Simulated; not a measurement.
# BiPt: crystal structure

BiPt (space group P6₃/mmc, No. 194), a = 4.305 Å and c = 5.438 Å. This is the relaxed structure, by PBEsol with D3(BJ) dispersion.

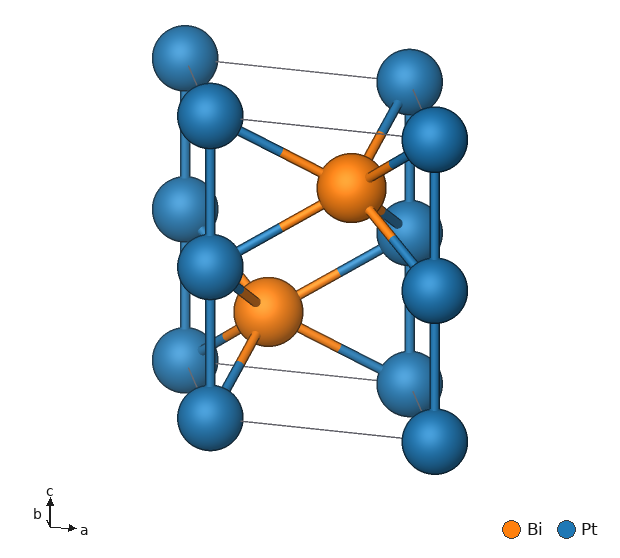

Around each Bi lie six Pt, 2.83 Å away. Around each Pt lie six Bi and two Pt, 2.72–2.83 Å away.

With 2 formula units in a cell of 87.3 Å³ the density is 15.38 g/cm³.

Run time: 7.3 s on 4 threads of Intel Xeon 6975P-C (Granite Rapids), shared host (cell relaxation, PBEsol+D3(BJ), BiPt, 4 atoms, k-mesh 9×9×6, cutoff 420 eV).
